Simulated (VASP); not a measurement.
**Cu2O (Cuprite): the relaxed cell at several levels**

Which functional gives the lattice of Cu2O (Cuprite) as experiment finds it, and is a dearer one worth its cost? The levels: LDA, PBEsol, PBE, r2SCAN, PBE + D3(BJ), r2SCAN + rVV10, PBE + TS and optB86b-vdW. The start is a cell from a database of measured crystal structures.

Calculated with VASP 6.6.1; LDA; plane waves and PAW (Cu, O), in the first sound run; inputs show where later runs differ.

**What experiment says.**

For Cu2O, cuprite, simple cubic (powder, 293 K), “Phonons, Nature of Bonding and Their Relation to Anomalous Thermal Expansion Behavior of M2O (M=Au, Ag, Cu)” (2013, arxiv:1311.4701) quotes earlier work: lattice constant a (cubic lattice parameter) 4.268 Å [room-temperature value, includes thermal expansion effects].

The database entry behind the starting cell differs from later determinations by our own check (0.1 to 0.3 % short, probably kX units), so it need not match the best structure at ambient conditions.

**1. The starting structure**

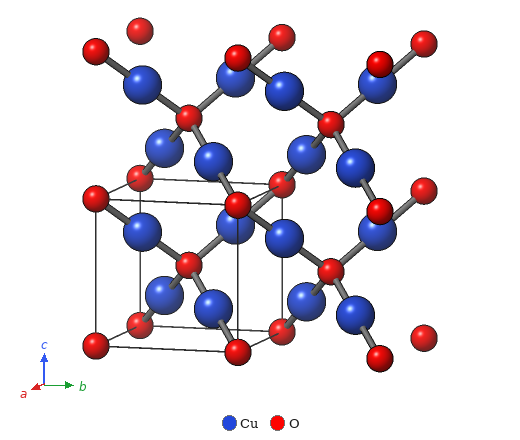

The cell as given, slightly off an axis (copper blue, oxygen red). 1×2×2 cells are drawn. Bonds to atoms that aren't drawn are left out. Some periodic images of atoms are drawn too.

Structure file:

```cif
data_structure
_symmetry_space_group_name_H-M 'P 1'
_symmetry_Int_Tables_number 1
_cell_length_a 4.2600
_cell_length_b 4.2600
_cell_length_c 4.2600
_cell_angle_alpha 90.000
_cell_angle_beta 90.000
_cell_angle_gamma 90.000
_cell_volume 77.31
loop_
_atom_site_label
_atom_site_type_symbol
_atom_site_fract_x
_atom_site_fract_y
_atom_site_fract_z
_atom_site_occupancy
Cu1 Cu 0.25000 0.25000 0.25000 1
Cu2 Cu 0.25000 0.75000 0.75000 1
Cu3 Cu 0.75000 0.75000 0.25000 1
Cu4 Cu 0.75000 0.25000 0.75000 1
O5 O 0.00000 0.00000 0.00000 1
O6 O 0.50000 0.50000 0.50000 1
```

**2. Relaxation with LDA**

Properties are meant for the cell that this level of theory prefers, so cell and atoms are relaxed first (ISIF = 3) until forces and stress are small; EDIFFG sets the threshold. LDA, the lowest rung, knows the local density alone.

Contents of INCAR:

```
SYSTEM = Cu2O
PREC = Accurate
ENCUT = 560
EDIFF = 1E-06
NELM = 100
ISMEAR = -1
SIGMA = 0.05
LREAL = .FALSE.
ALGO = Normal
GGA = CA
NBANDS = 34
LASPH = .TRUE.
LORBIT = 11
LWAVE = .FALSE.
LCHARG = .FALSE.
KPAR = 4
IBRION = 2
NSW = 60
ISIF = 3
EDIFFG = -0.01
```

Contents of POSCAR:

```
Cu2O
1.0
    4.2600000000      0.0000000000      0.0000000000
    0.0000000000      4.2600000000      0.0000000000
    0.0000000000      0.0000000000      4.2600000000
Cu O
4 2
Direct
    0.2500000000      0.2500000000      0.2500000000
    0.2500000000      0.7500000000      0.7500000000
    0.7500000000      0.7500000000      0.2500000000
    0.7500000000      0.2500000000      0.7500000000
    0.0000000000      0.0000000000      0.0000000000
    0.5000000000      0.5000000000      0.5000000000
```

Contents of KPOINTS:

```
Automatic mesh
0
Gamma
5 5 5
0 0 0
```

The projector-augmented-wave data sets are Cu and O (PBE family, release 64).

On the command line:

```bash
mpirun -np 4 vasp_std
```

Numbers of over 12 decimals in the logs are rounded to 6 here.

The log of the run:

```text
[banner, memory and clock lines left out]
running    4 mpi-ranks, on    1 nodes
 distrk:  each k-point on    1 cores,    4 groups
 distr:  one band on    1 cores,    1 groups

 POSCAR found type information on POSCAR CuO
 POSCAR found :  2 types and       6 ions
|                                                                             |
|               ----> ADVICE to this user running VASP <----                  |
|                                                                             |
|     You enforced a specific xc type in the INCAR file but a different       |
|     [... a line on the potential file left out ...]
|     I HOPE YOU KNOW WHAT YOU ARE DOING!                                     |
|                                                                             |

 LDA part: xc-table for (Slater(with rela. corr.)+CA(PZ))
 , standard interpolation
 POSCAR, INCAR and KPOINTS ok, starting setup
 FFT: planning ... GRIDC
 FFT: planning ... GRID_SOFT
 FFT: planning ... GRID
 WAVECAR not read
 entering main loop
       N       E                     dE             d eps       ncg     rms          rms(c)
DAV:   1     0.538438764929E+03    0.53844E+03   -0.26734E+04   680   0.277E+03
DAV:   2     0.587768305211E+02   -0.47966E+03   -0.46557E+03   680   0.487E+02
DAV:   3    -0.324997132295E+02   -0.91277E+02   -0.87645E+02   968   0.234E+02
DAV:   4    -0.391239776382E+02   -0.66243E+01   -0.65308E+01  1056   0.691E+01
DAV:   5    -0.392217031565E+02   -0.97726E-01   -0.96801E-01  1002   0.982E+00    0.199E+01
DAV:   6    -0.369730944721E+02    0.22486E+01   -0.77008E+01   866   0.168E+02    0.140E+01
DAV:   7    -0.325563650590E+02    0.44167E+01   -0.17771E+01   868   0.106E+02    0.333E+00
DAV:   8    -0.326710167542E+02   -0.11465E+00   -0.24826E+00   950   0.106E+01    0.152E+00
DAV:   9    -0.326401910543E+02    0.30826E-01   -0.17767E-01   902   0.559E+00    0.104E+00
DAV:  10    -0.326227125237E+02    0.17479E-01   -0.94114E-02   956   0.579E+00    0.264E-01
DAV:  11    -0.326214121332E+02    0.13004E-02   -0.72286E-03  1038   0.107E+00    0.443E-02
DAV:  12    -0.326214272994E+02   -0.15166E-04   -0.68127E-04   862   0.268E-01    0.270E-02
DAV:  13    -0.326214232232E+02    0.40762E-05   -0.14338E-04   800   0.231E-01    0.137E-02
DAV:  14    -0.326214201210E+02    0.31022E-05   -0.20640E-05   902   0.103E-01    0.228E-03
DAV:  15    -0.326214200776E+02    0.43439E-07   -0.86828E-07   434   0.176E-02
   1 F= -.32621420E+02 E0= -.32621368E+02  d E =-.326214E+02
 curvature:   0.00 expect dE= 0.000E+00 dE for cont linesearch  0.000E+00
 trial: gam= 0.00000 g(F)=  0.904E-56 g(S)=  0.286E+00 ort = 0.000E+00 (trialstep = 0.100E+01)
 search vector abs. value=  0.286E+00
 bond charge predicted
       N       E                     dE             d eps       ncg     rms          rms(c)
DAV:   1    -0.409126721027E+02   -0.82913E+01   -0.12022E+02   810   0.171E+02    0.246E+01
DAV:   2    -0.372823462987E+02    0.36303E+01   -0.91623E+01   786   0.190E+02    0.123E+01
DAV:   3    -0.327644752958E+02    0.45179E+01   -0.17222E+01   706   0.107E+02    0.270E+00
DAV:   4    -0.327865549847E+02   -0.22080E-01   -0.18638E+00  1026   0.113E+01    0.243E+00
DAV:   5    -0.328236286149E+02   -0.37074E-01   -0.11028E+00  1028   0.214E+01    0.227E+00
DAV:   6    -0.326955344167E+02    0.12809E+00   -0.37885E-01   914   0.126E+01    0.718E-01
DAV:   7    -0.326904832414E+02    0.50512E-02   -0.70339E-02   958   0.192E+00    0.120E-01
DAV:   8    -0.326906091069E+02   -0.12587E-03   -0.41515E-03  1044   0.647E-01    0.661E-02
DAV:   9    -0.326905631772E+02    0.45930E-04   -0.24151E-04   910   0.177E-01    0.386E-02
DAV:  10    -0.326905464183E+02    0.16759E-04   -0.66583E-05   958   0.547E-02    0.155E-02
DAV:  11    -0.326905427685E+02    0.36497E-05   -0.12559E-05   896   0.411E-02    0.371E-03
DAV:  12    -0.326905427257E+02    0.42853E-07   -0.21651E-06   494   0.129E-02
   2 F= -.32690543E+02 E0= -.32690535E+02  d E =-.691226E-01
 trial-energy change:   -0.069123  1 .order   -0.060861   -0.285937    0.164216
 step:   0.6599(harm=  0.6352)  dis= 0.00000  next Energy=   -32.718142 (dE=-0.967E-01)
 bond charge predicted
       N       E                     dE             d eps       ncg     rms          rms(c)
DAV:   1    -0.335887063265E+02   -0.89816E+00   -0.14253E+01   778   0.656E+01    0.740E+00
DAV:   2    -0.329918934033E+02    0.59681E+00   -0.75518E+00   794   0.524E+01    0.293E+00
DAV:   3    -0.327507192438E+02    0.24117E+00   -0.13452E+00   820   0.251E+01    0.133E+00
DAV:   4    -0.327282036203E+02    0.22516E-01   -0.30610E-02  1002   0.362E+00    0.672E-01
DAV:   5    -0.327194045159E+02    0.87991E-02   -0.13634E-02  1144   0.241E+00    0.202E-01
DAV:   6    -0.327186381602E+02    0.76636E-03   -0.42788E-03  1048   0.805E-01    0.397E-02
DAV:   7    -0.327186629613E+02   -0.24801E-04   -0.38743E-04   890   0.138E-01    0.208E-02
DAV:   8    -0.327186624784E+02    0.48298E-06   -0.16991E-05   866   0.549E-02    0.542E-03
DAV:   9    -0.327186624477E+02    0.30612E-07   -0.75151E-07   378   0.157E-02
   3 F= -.32718662E+02 E0= -.32718647E+02  d E =-.972424E-01
 curvature:  -0.32 expect dE=-0.696E-05 dE for cont linesearch -0.696E-05
 trial: gam=-0.00870 g(F)=  0.194E-55 g(S)=  0.220E-04 ort = 0.251E-02 (trialstep = 0.932E+00)
 search vector abs. value=  0.180E-08
 reached required accuracy - stopping structural energy minimisation
```

Run time: 11 s. Hardware: 4 MPI ranks of Intel Xeon 6975P-C (Granite Rapids), shared host; peak memory 0.7 GiB; 42 s of CPU time.

The logs omit lines about the potential files and the build; timing stands in the text.

OUTCAR, selected parts (step 2):

```text
ion  position               nearest neighbor table
   1  0.250  0.250  0.250-   5 1.84   6 1.84
   2  0.250  0.750  0.750-   5 1.84   6 1.84
   3  0.750  0.750  0.250-   5 1.84   6 1.84
   4  0.750  0.250  0.750-   5 1.84   6 1.84
   5  0.000  0.000  0.000-   1 1.84   2 1.84   3 1.84   4 1.84
   6  0.500  0.500  0.500-   1 1.84   2 1.84   3 1.84   4 1.84

  LATTYP: Found a simple cubic cell.
 ALAT       =     4.2600000000

 Subroutine GETGRP returns: Found 48 space group operations
 (whereof 24 operations were pure point group operations)

The static configuration has the point symmetry T_d .
 The point group associated with its full space group is O_h .

 Found     10 irreducible k-points:

   k-points           NKPTS =     10   k-points in BZ     NKDIM =     10   number of bands    NBANDS=     34

   dimension x,y,z NGX =    36 NGY =   36 NGZ =   36
   dimension x,y,z NGXF=    72 NGYF=   72 NGZF=   72

   ENCUT  =  560.0 eV  41.16 Ry    6.42 a.u.   8.22  8.22  8.22*2*pi/ulx,y,z

   NELECT =      56.0000    total number of electrons

 k-points in reciprocal lattice and weights: Automatic mesh
   0.00000000  0.00000000  0.00000000       0.008
   0.20000000  0.00000000  0.00000000       0.048
   0.40000000  0.00000000  0.00000000       0.048
   0.20000000  0.20000000  0.00000000       0.096
   0.40000000  0.20000000  0.00000000       0.192
   0.40000000  0.40000000  0.00000000       0.096
   0.20000000  0.20000000  0.20000000       0.064
   0.40000000  0.20000000  0.20000000       0.192
   0.40000000  0.40000000  0.20000000       0.192
   0.40000000  0.40000000  0.40000000       0.064

 average (electrostatic) potential at core
       1 -65.3305       2 -65.3305       3 -65.3305       4 -65.3305       5 -71.5475
       6 -71.5475

 E-fermi :   5.3531

 k-point     1 :       0.0000    0.0000    0.0000
  band No.  band energies     occupation
    ...
     24       3.2694      2.00000
     25       3.2694      2.00000
     26       4.9727      1.99901
     27       4.9727      1.99901
     28       4.9727      1.99901
     29       5.6578      0.00451
     30       6.0033      0.00000
     31       6.0033      0.00000
     32      13.2019      0.00000
     33      13.2019      0.00000
    ...

 k-point     2 :       0.2000    0.0000    0.0000
  band No.  band energies     occupation
    ...
     24       3.2458      2.00000
     25       3.2458      2.00000
     26       3.7606      2.00000
     27       4.8643      1.99989
     28       4.8643      1.99989
     29       6.0065      0.00000
     30       6.6647      0.00000
     31       7.3032      0.00000
     32      12.6252      0.00000
     33      12.6498      0.00000
    ...

 k-point     3 :       0.4000    0.0000    0.0000
  band No.  band energies     occupation
    ...
     24       3.1490      2.00000
     25       3.5884      2.00000
     26       3.5884      2.00000
     27       4.5997      2.00000
     28       4.5997      2.00000
     29       6.8943      0.00000
     30       7.7430      0.00000
     31       8.2021      0.00000
     32      10.2522      0.00000
     33      12.6757      0.00000
    ...

  Total       -0.0302162     -0.0302162     -0.0302162      0.0000000     -0.0000000      0.0000000
  in kB       -0.6618248     -0.6618248     -0.6618248      0.0000000     -0.0000000      0.0000000
  external PRESSURE =      -0.6618248 kB  Pullay stress =       0.0000000 kB

  energy-cutoff  :      560.00
  volume of cell :       73.15
      direct lattice vectors                 reciprocal lattice vectors
     4.182176292 -0.000000000  0.000000000     0.239109959 -0.000000000  0.000000000
     0.000000000  4.182176292 -0.000000000     0.000000000  0.239109959 -0.000000000
    -0.000000000  0.000000000  4.182176292    -0.000000000  0.000000000  0.239109959

 POSITION                                       TOTAL-FORCE (eV/Angst)
 -----------------------------------------------------------------------------------
      1.04554      1.04554      1.04554         0.000000     -0.000000      0.000000
      1.04554      3.13663      3.13663        -0.000000     -0.000000     -0.000000
      3.13663      3.13663      1.04554        -0.000000      0.000000      0.000000
      3.13663      1.04554      3.13663         0.000000      0.000000      0.000000
      0.00000      0.00000     -0.00000         0.000000     -0.000000     -0.000000
      2.09109      2.09109      2.09109         0.000000     -0.000000     -0.000000
 -----------------------------------------------------------------------------------
    total drift:                                0.000000      0.000000      0.000000

  FREE ENERGIE OF THE ION-ELECTRON SYSTEM (eV)
  ---------------------------------------------------
  free  energy   TOTEN  =       -32.7186624477 eV

  energy  without entropy=      -32.7186322863  energy(sigma->0) =      -32.71864737

 reached required accuracy - stopping structural energy minimisation

 total charge
# of ion       s       p       d       tot
------------------------------------------
    1        0.456   0.372   9.240  10.067
    2        0.456   0.372   9.240  10.067
    3        0.456   0.372   9.240  10.067
    4        0.456   0.372   9.240  10.067
    5        1.526   3.496   0.000   5.023
    6        1.526   3.496   0.000   5.023
--------------------------------------------------
tot          4.876   8.481  36.958  50.316

[... 3 further parts left out ...]
```

CONTCAR:

```
Cu2O
   1.00000000000000
     4.1821762920309187   -0.0000000000000000    0.0000000000000000
     0.0000000000000000    4.1821762920309187   -0.0000000000000000
    -0.0000000000000000    0.0000000000000000    4.1821762920309187
  Cu              O
     4     2
Direct
     0.2500000000000000    0.2500000000000000    0.2500000000000000
     0.2500000000000000    0.7500000000000000    0.7500000000000000
     0.7500000000000000    0.7500000000000000    0.2500000000000000
     0.7500000000000000    0.2500000000000000    0.7500000000000000
     0.0000000000000000    0.0000000000000000    0.0000000000000000
     0.5000000000000000    0.5000000000000000    0.5000000000000000
```

This run has no spin polarisation, although Cu can carry a moment. The gap is read on the k-mesh alone, so it is an upper bound where the band edges lie off the mesh. The PAW data sets were made with PBE, though LDA sets exist; this is a small mismatch. The run keeps the 48 symmetry operations of its start, so it cannot find a distortion of lower symmetry.

Step by step:

```tsv
step	energy less that of the first step (eV)	largest force (eV/Å)	pressure (GPa)	volume (Å³)
1	0.0000	0.0000	-7.14	77.31
2	-0.0691	0.0000	4.46	71.06
3	-0.0972	0.0000	-0.07	73.15
```

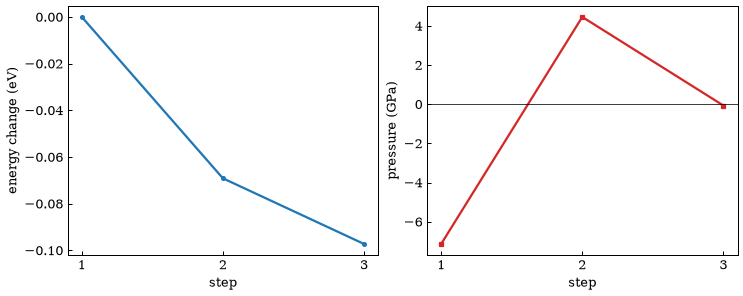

Energy and pressure along the relaxation.

```tsv
conventional cell, symmetrised	before	after	change
a (Å)	4.260	4.182	-1.8 %
b (Å)	4.260	4.182	-1.8 %
c (Å)	4.260	4.182	-1.8 %
volume (Å³/atom)	12.88	12.19	-5.4 %
```

The relaxed structure:

```
Cu O
1.0
     4.18218    0.00000    0.00000
     0.00000    4.18218    0.00000
     0.00000    0.00000    4.18218
Cu O
4 2
Direct
  0.25000 0.25000 0.25000
  0.25000 0.75000 0.75000
  0.75000 0.75000 0.25000
  0.75000 0.25000 0.75000
  0.00000 0.00000 0.00000
  0.50000 0.50000 0.50000
```

A gap read on the k-mesh alone can miss the band edges.

This step gave:

- electrons: 56
- bands: 34
- irreducible k-points: 10
- symmetry operations: 48
- free energy (TOTEN): -32.72 eV
- Fermi energy: 5.353 eV
- pressure: -0.06618 GPa
- metallic: no
- valence top at k: 0, 0, 0
- conduction bottom at k: 0, 0, 0
- least direct gap at k: 0, 0, 0
- SCF cycles over all ionic steps: 36
- gap on the k-mesh: 0.6851 eV
- least direct gap on the k-mesh: 0.6851 eV

It ends with forces that vanish by symmetry and a pressure of -0.07 GPa. The volume lies -5.4 % from that of the database's start, which holds the thermal and zero-point expansion of its experiment. LDA is known to overbind. The conventional cell has a = 4.182 Å.

(Part 1 of 3 ends here.)

[Lines on the potential files, build, host, timing and source positions are cut from VASP's logs without a mark.]

[Logs are printed without paths, hosts, clocks, repeated set-up lines and the standing remarks that a program may print on its own settings, such as how far it seeks lower states.]

[Hosts, paths, dates, database ids (printed as entryN), source tags and the programs' standing remarks are cut or masked in the printed files.]

[A measured line is paired with the nearest computed mode of its activity, which favours agreement.]

[In band tables of VASP the shares of atoms and orbitals are scaled to a sum of 1 inside the atoms' spheres.]
